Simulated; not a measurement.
# Si2NH5: a spread of methods and bases

Aim: run Si2NH5 under a spread of inputs, and see what each costs and gives.

Method: the settings change from run to run; program: unnamed code, Gaussian basis.

**1. The relaxed structure**

An earlier PBE0-D4 in a triple-zeta def2 set relaxation fixed the geometry.

8 atoms, charge 0, spin multiplicity 1.

Atoms are counted from 1 here; the program's logs count them from 0.

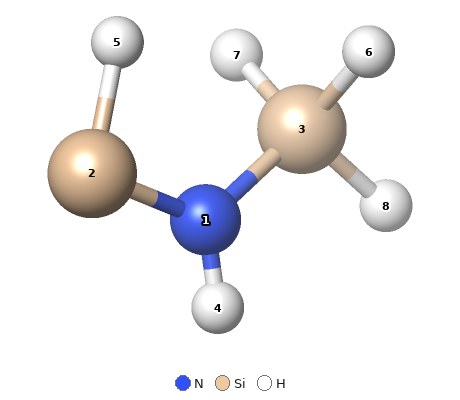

The structure; nitrogen blue, silicon light orange, hydrogen white; atoms are numbered from 1 in the order of the file.

**2. PBEsol/STO-3G**

Set apart from the defaults: charge +1, multiplicity 2, D3(BJ) with three-body dispersion, high accuracy.

in.yaml reads:

```yaml
crystal:
  periodic: [false, false, false]
  atoms:
    - {symbol: N, position_ang: [-0.713588, 0.003786, -0.646674]}
    - {symbol: Si, position_ang: [-0.432426, 1.402134, -1.605403]}
    - {symbol: Si, position_ang: [0.274377, -0.546487, 0.685237]}
    - {symbol: H, position_ang: [-1.526092, -0.553569, -0.872471]}
    - {symbol: H, position_ang: [0.839671, 1.787570, -0.830814]}
    - {symbol: H, position_ang: [0.325400, 0.477909, 1.757298]}
    - {symbol: H, position_ang: [1.655823, -0.835443, 0.227706]}
    - {symbol: H, position_ang: [-0.330865, -1.793000, 1.229220]}
basis:
  gaussian: {orbitals: STO-3G}
total_charge: 1
magnetization: {spin_polarized: true, initial_magnetization: 1}
hamiltonian: {xc: {name: PBEsol}, dispersion: d3bjatm}
accuracy: high
output: {forces: true}
```

On the command line:

```
dft run in.yaml --threads 2 --pin off --events-out ev --progress --plain --max-ram 4352MiB
```

Log:

```text
Functional definition: PBEsol
  name "PBEsol"
  cite "Perdew et al., Phys. Rev. Lett. 100, 136406 (2008) doi:10.1103/PhysRevLett.100.136406"
  cite "Perdew, Burke & Ernzerhof, Phys. Rev. Lett. 77, 3865 (1996) doi:10.1103/PhysRevLett.77.3865"
  parent pbesol
  exchange = pbesol_x
  correlation = pbesol_c
537 factors; integrals over basis functions are off by at most 1.1e-8 eV
mean field evaluation 1: about -17063.4649 eV, gradient 3.3e1 eV
mean field evaluation 2: about -16996.2500 eV, gradient 9.2e1 eV
mean field evaluation 4: about -17071.4861 eV, gradient 2.9e0 eV
mean field evaluation 8: about -17071.4599 eV, gradient 1.7e-1 eV
mean field evaluation 16: about -17071.4601 eV, gradient 2.4e-5 eV
mean field evaluation 32: about -17070.2720 eV, gradient 3.9e0 eV
mean field -17071.46013178 eV, -627.3645883915 hartree, gradient 2.4e-8 eV, S^2 0.759091; 3 other end points of the search recorded, 0 dependent functions left out
the calculation of the forces begins
reference -17071.46013407 eV, -627.3645884760 hartree; 20, 19 occupied and 8, 9 virtual orbitals, 537 factors
Total energy: -17071.53219906 eV, -627.3672368152 hartree
Atom 0 at    -0.713588     0.003786    -0.646674 Å, force     0.145971     2.781646    -2.265478 eV/Å
Atom 1 at    -0.432426     1.402134    -1.605403 Å, force     1.111879    -1.465201     2.227061 eV/Å
Atom 2 at     0.274377    -0.546487     0.685237 Å, force     1.815619    -1.102322     2.526455 eV/Å
Atom 3 at    -1.526092    -0.553569    -0.872471 Å, force    -1.771106    -1.384465    -0.347584 eV/Å
Atom 4 at     0.839671     1.787570    -0.830814 Å, force    -0.502032     0.586433    -0.941673 eV/Å
Atom 5 at     0.325400     0.477909     1.757298 Å, force    -0.169667    -0.252222    -0.641677 eV/Å
Atom 6 at     1.655823    -0.835443     0.227706 Å, force    -0.664889     0.236918    -0.071722 eV/Å
Atom 7 at    -0.330865    -1.793000     1.229220 Å, force     0.034224     0.599212    -0.485382 eV/Å
Dipole moment:    -0.303367     0.383234    -0.593112 e Å
```

Wall time 2.3 s (2 threads of Arm Neoverse V2, shared host).

Largest force 3.590 eV/Å, ⟨S²⟩ 0.759.

**3. MP2/def2-TZVP**

Options: charge +1, multiplicity 2, atoms shaken by 0.15 Å, finite nuclei, the search for lower states set to off.

in.yaml reads:

```yaml
crystal:
  periodic: [false, false, false]
  atoms:
    - {symbol: N, position_ang: [-0.764227, -0.106621, -0.560983]}
    - {symbol: Si, position_ang: [-0.355829, 1.142701, -1.709165]}
    - {symbol: Si, position_ang: [0.280277, -0.509913, 0.356852]}
    - {symbol: H, position_ang: [-1.878985, -0.712109, -0.704506]}
    - {symbol: H, position_ang: [0.875158, 1.822649, -0.901259]}
    - {symbol: H, position_ang: [0.230649, 0.576042, 1.835246]}
    - {symbol: H, position_ang: [1.549210, -0.821211, 0.406418]}
    - {symbol: H, position_ang: [-0.226749, -1.989025, 1.101500]}
basis:
  gaussian: {orbitals: def2-TZVP, nuclear_model: gaussian}
total_charge: 1
magnetization: {spin_polarized: true, initial_magnetization: 1}
hamiltonian: {xc: {name: HF}}
correlation: {method: mp2}
scf: {lower_state_search: off}
```

Launched as before.

Log:

```text
Functional definition: HF
  name "HF"
  cite "Fock, Z. Phys. 61, 126 (1930) doi:10.1007/BF01340294"
  parent pbe
  exchange = exact_x
  correlation = 0
these checks for a lower state are left out or cut short: stability, starts, cluster_reference, orbital_swaps, neighbouring_geometries, increment
892 factors; integrals over basis functions are off by at most 1.1e-3 eV
mean field evaluation 1: about -17264.1310 eV, gradient 4.4e1 eV
mean field evaluation 2: about -17264.1499 eV, gradient 4.4e1 eV
mean field evaluation 4: about -17272.6394 eV, gradient 4.0e0 eV
mean field evaluation 8: about -17272.8482 eV, gradient 2.3e-1 eV
mean field -17272.85071125 eV, -634.7655556797 hartree, gradient 5.5e-6 eV, S^2 0.774243; 0 other end points of the search recorded, 0 dependent functions left out
11 core orbitals not correlated: weight in the atoms' cores, before any rotation towards them, 1.000 or more for the frozen orbitals, at most 0.000 for the correlated occupied ones
reference -17272.85071125 eV, -634.7655556797 hartree; 9, 8 occupied and 115, 116 virtual orbitals, 892 factors
second order -11.14818828 eV of doubles, -0.00000000 eV of singles
Total energy: -17283.99889953 eV, -635.1752440424 hartree
Checks for a lower state left out: stability, starts, cluster_reference, orbital_swaps, neighbouring_geometries, increment
```

Wall time 1.1 s (2 threads of Arm Neoverse V2, shared host).

⟨S²⟩ 0.774.

**4. wB97M-V/cc-pVDZ**

Set apart from the defaults: charge +1, multiplicity 2, atoms shaken by 0.15 Å, the search for lower states set to light.

in.yaml reads:

```yaml
crystal:
  periodic: [false, false, false]
  atoms:
    - {symbol: N, position_ang: [-0.712244, -0.053684, -0.680654]}
    - {symbol: Si, position_ang: [-0.654942, 1.314781, -1.876039]}
    - {symbol: Si, position_ang: [0.340269, -0.391596, 0.451188]}
    - {symbol: H, position_ang: [-1.604920, -0.493858, -1.048304]}
    - {symbol: H, position_ang: [0.747525, 1.642220, -0.698027]}
    - {symbol: H, position_ang: [0.060800, 0.408503, 1.786228]}
    - {symbol: H, position_ang: [1.638321, -0.895998, -0.077787]}
    - {symbol: H, position_ang: [-0.404715, -1.822444, 1.155038]}
basis:
  gaussian: {orbitals: cc-pVDZ}
total_charge: 1
magnetization: {spin_polarized: true, initial_magnetization: 1}
hamiltonian: {xc: {name: wB97M-V}}
scf: {lower_state_search: light}
output: {forces: true}
```

The command is unchanged.

Log:

```text
Functional definition: wB97M-V
  name "wB97M-V"
  cite "Mardirossian & Head-Gordon, J. Chem. Phys. 144, 214110 (2016) doi:10.1063/1.4952647"
  cite "Becke, J. Chem. Phys. 107, 8554 (1997) doi:10.1063/1.475007"
  cite "Vydrov & Van Voorhis, J. Chem. Phys. 133, 244103 (2010) doi:10.1063/1.3521275"
  # Of w^i u^j: cxij and so on, Table III.
  parameter omega = 0.3/bohr
  parameter cx = 0.15
  parameter cx01 = 1.007
  parameter cx10 = 0.259
  parameter css00 = 0.443
  parameter css04 = -1.437
  parameter css10 = -4.535
  parameter css20 = -3.390
  parameter css43 = 4.278
  parameter cos00 = 1.000
  parameter cos10 = 1.358
  parameter cos20 = 2.924
  parameter cos21 = -8.812
  parameter cos60 = -1.390
  parameter cos61 = 9.142
  parameter b = 6.0
  parameter c = 0.01
  gx(w, u) = 1 - cx + cx01*u + cx10*w
  gss(w, u) = css00 + css04*u^4 + css10*w + css20*w^2 + css43*w^4*u^3
  gos(w, u) = cos00 + cos10*w + (cos20 + cos21*u)*w^2 + (cos60 + cos61*u)*w^6
  exchange = spin_sum(e_x_unif_sr(omega)*gx(b97_w, b97_u_x)) + cx*exact_x_sr(omega) + exact_x_lr(omega)
  correlation = spin_sum(e_c_pw_mod_same_spin*gss(b97_w, b97_u_same))
      + integral(e_c_pw_mod_opposite_spin*gos(b97_w_opposite, b97_u_opposite)) + vv10(b, c)
720 factors; integrals over basis functions are off by at most 1.0e-3 eV
256 factors; integrals over basis functions are off by at most 1.1e-5 eV
mean field evaluation 1: about -17299.4994 eV, gradient 5.4e1 eV
mean field evaluation 2: about -17270.7675 eV, gradient 8.6e1 eV
mean field evaluation 4: about -17312.4436 eV, gradient 2.5e0 eV
mean field evaluation 8: about -17312.5765 eV, gradient 4.3e-1 eV
mean field evaluation 16: about -17312.5997 eV, gradient 5.0e-2 eV
mean field evaluation 32: about -17312.6002 eV, gradient 4.1e-5 eV
mean field -17312.60022996 eV, -636.2263235490 hartree, gradient 7.8e-6 eV, S^2 0.774289; 4 other end points of the search recorded, 0 dependent functions left out
the calculation of the forces begins
reference -17312.60027229 eV, -636.2263251048 hartree; 20, 19 occupied and 55, 56 virtual orbitals, 720 factors
Total energy: -17312.60027229 eV, -636.2263251048 hartree
Atom 0 at    -0.712244    -0.053684    -0.680654 Å, force    -7.822322     1.811212    -8.397786 eV/Å
Atom 1 at    -0.654942     1.314781    -1.876039 Å, force     2.311045    -0.791677     3.272672 eV/Å
Atom 2 at     0.340269    -0.391596     0.451188 Å, force     3.019460    -1.669743     5.722942 eV/Å
Atom 3 at    -1.604920    -0.493858    -1.048304 Å, force     1.427241    -0.613231     1.621102 eV/Å
Atom 4 at     0.747525     1.642220    -0.698027 Å, force    -0.381005     0.359396    -0.967189 eV/Å
Atom 5 at     0.060800     0.408503     1.786228 Å, force     0.709782    -0.451001    -1.095932 eV/Å
Atom 6 at     1.638321    -0.895998    -0.077787 Å, force     0.024937     0.284019     0.367527 eV/Å
Atom 7 at    -0.404715    -1.822444     1.155038 Å, force     0.710861     1.071024    -0.523335 eV/Å
Dipole moment:    -0.294558     0.067658    -0.355694 e Å
```

It took 15 s on 2 threads of Arm Neoverse V2, shared host.

Largest force 11.619 eV/Å, ⟨S²⟩ 0.774.

**5. wB97/STO-3G**

Options: charge +1, multiplicity 2, a grid of angular degree 23, high accuracy.

in.yaml reads:

```yaml
crystal:
  periodic: [false, false, false]
  atoms:
    - {symbol: N, position_ang: [-0.713588, 0.003786, -0.646674]}
    - {symbol: Si, position_ang: [-0.432426, 1.402134, -1.605403]}
    - {symbol: Si, position_ang: [0.274377, -0.546487, 0.685237]}
    - {symbol: H, position_ang: [-1.526092, -0.553569, -0.872471]}
    - {symbol: H, position_ang: [0.839671, 1.787570, -0.830814]}
    - {symbol: H, position_ang: [0.325400, 0.477909, 1.757298]}
    - {symbol: H, position_ang: [1.655823, -0.835443, 0.227706]}
    - {symbol: H, position_ang: [-0.330865, -1.793000, 1.229220]}
basis:
  gaussian: {orbitals: STO-3G, final_grid: {core_spheres: 8, valence_spheres: 7, degree: 23}}
total_charge: 1
magnetization: {spin_polarized: true, initial_magnetization: 1}
hamiltonian: {xc: {name: wB97}}
accuracy: high
```

Same command.

Log:

```text
Functional definition: wB97
  name "wB97"
  cite "Chai & Head-Gordon, J. Chem. Phys. 128, 084106 (2008) doi:10.1063/1.2834918"
  cite "Becke, J. Chem. Phys. 107, 8554 (1997) doi:10.1063/1.475007"
  parameter omega = 0.4/bohr
  parameter cx1 = 1.13116
  parameter cx2 = -2.74915
  parameter cx3 = 12.0900
  parameter cx4 = -5.71642
  parameter css1 = -2.55352
  parameter css2 = 11.8926
  parameter css3 = -26.9452
  parameter css4 = 17.0927
  parameter cos1 = 3.99051
  parameter cos2 = -17.0066
  parameter cos3 = 1.07292
  parameter cos4 = 8.88211
  # The coefficients of nought are those of the uniform gas.
  exchange = spin_sum(e_x_unif_sr(omega)*poly(b97_u_x, 1, cx1, cx2, cx3, cx4)) + exact_x_lr(omega)
  correlation = spin_sum(e_c_pw_same_spin*poly(b97_u_same, 1, css1, css2, css3, css4))
      + integral(e_c_pw_opposite_spin*poly(b97_u_opposite, 1, cos1, cos2, cos3, cos4))
537 factors; integrals over basis functions are off by at most 1.1e-8 eV
263 factors; integrals over basis functions are off by at most 8.7e-10 eV
mean field evaluation 1: about -17111.4615 eV, gradient 2.5e1 eV
mean field evaluation 2: about -17108.3398 eV, gradient 3.8e1 eV
mean field evaluation 4: about -17116.1923 eV, gradient 5.9e-1 eV
mean field evaluation 8: about -17116.1154 eV, gradient 1.0e-1 eV
mean field evaluation 16: about -17116.1165 eV, gradient 5.3e-5 eV
mean field -17116.11649753 eV, -629.0056795637 hartree, gradient 3.1e-8 eV, S^2 0.765767; 0 other end points of the search recorded, 0 dependent functions left out
reference -17116.11649669 eV, -629.0056795329 hartree; 20, 19 occupied and 8, 9 virtual orbitals, 537 factors
Total energy: -17116.11649669 eV, -629.0056795329 hartree
```

Run time: 0.75 s. Hardware: 2 threads of Arm Neoverse V2, shared host.

⟨S²⟩ 0.766.

**6. r2SCANh/def2-SVP**

Set apart from the defaults: multiplicity 3.

in.yaml: that of step 5 with these lines changed.

```diff
@@ -12,6 +12,4 @@
 basis:
-  gaussian: {orbitals: STO-3G, final_grid: {core_spheres: 8, valence_spheres: 7, degree: 23}}
-total_charge: 1
-magnetization: {spin_polarized: true, initial_magnetization: 1}
-hamiltonian: {xc: {name: wB97}}
-accuracy: high
+  gaussian: {orbitals: def2-SVP}
+magnetization: {spin_polarized: true, initial_magnetization: 2}
+hamiltonian: {xc: {name: r2SCANh}}
```

Same command.

Log:

```text
Functional definition: r2SCANh
  name "r2SCANh"
  cite "Bursch, Neugebauer, Ehlert & Grimme, J. Chem. Phys. 156, 134105 (2022) doi:10.1063/5.0086040"
  cite "Furness, Kaplan, Ning, Perdew & Sun, J. Phys. Chem. Lett. 11, 8208 (2020) doi:10.1021/acs.jpclett.0c02405"
  cite "Furness, Kaplan, Ning, Perdew & Sun, J. Phys. Chem. Lett. 11, 9248 (2020) doi:10.1021/acs.jpclett.0c03077"
  parent r2scan
  parameter a = 0.1
  parameter k0 = 0.174
  parameter k1 = 0.065
  parameter a1 = 4.9479
  exchange = (1 - a)*r2scan_x(k0 = k0, k1 = k1, a1 = a1) + a*exact_x
  correlation = r2scan_c
733 factors; integrals over basis functions are off by at most 1.1e-3 eV
mean field evaluation 1: about -17309.8950 eV, gradient 3.7e1 eV
mean field evaluation 2: about -17287.0237 eV, gradient 7.0e1 eV
mean field evaluation 4: about -17315.6606 eV, gradient 1.9e0 eV
mean field evaluation 8: about -17315.6979 eV, gradient 4.9e-2 eV
mean field evaluation 16: about -17315.6980 eV, gradient 4.7e-5 eV
mean field -17315.69795160 eV, -636.3401627197 hartree, gradient 4.7e-5 eV, S^2 2.003254; 0 other end points of the search recorded, 0 dependent functions left out
reference -17315.69796214 eV, -636.3401631069 hartree; 21, 19 occupied and 54, 56 virtual orbitals, 733 factors
Total energy: -17315.69796214 eV, -636.3401631069 hartree
```

Run time: 3.1 s. Hardware: 2 threads of Arm Neoverse V2, shared host.

⟨S²⟩ 2.003.

(Continued in part 2 of 2.)
